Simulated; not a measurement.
# The refractive index n and extinction coefficient k of MoSe₂

MoSe₂ in the hexagonal space group P6₃/mmc; a = 3.288 Å and c = 12.900 Å. The program computed the response with PBEsol, from independent transitions between the bands, on a mesh of 9 × 9 × 2 k-points with the bands interpolated in between, with Gaussian lines of 0.17 eV full width. The curves follow from the dielectric function for the field along the optic axis.

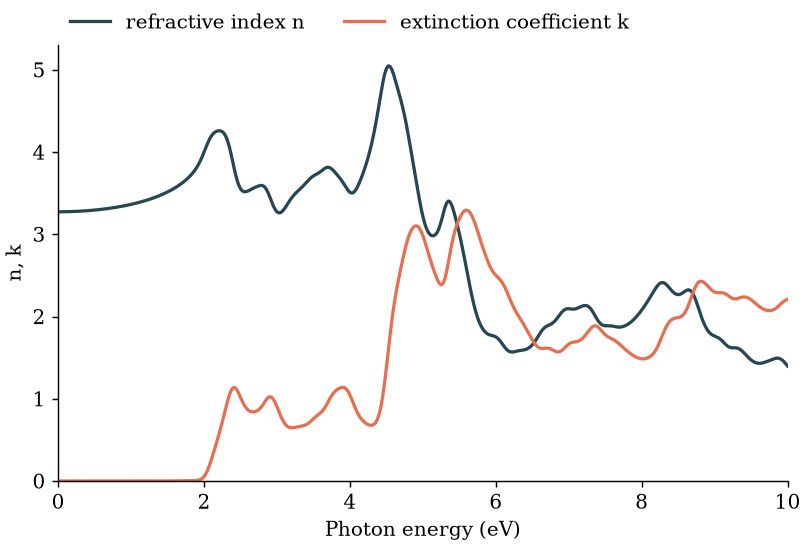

Far below the gap n is 3.27, and at 1.0 eV it has grown to 3.36. The smallest vertical gap is 1.38 eV. n is largest at 4.5 eV, with 5.05. Past its maximum n falls steeply while k is large: the anomalous dispersion of a strong absorption band.

Local fields are left out. The smallest gap of all, 0.85 eV, is indirect; the weak absorption that sets in there needs phonons and is missing here. PBEsol as a rule gives too small gaps, so direct absorption probably starts at a higher energy in the real crystal.

Run time: 2.5 min on 4 threads of Intel Xeon at 2.50GHz (Skylake/Cascade Lake), shared host (SCF, optical response and bands, PBEsol, MoSe2, 6 atoms, k-mesh 8×8×2, cutoff 420 eV, dense mesh 9×9×2).
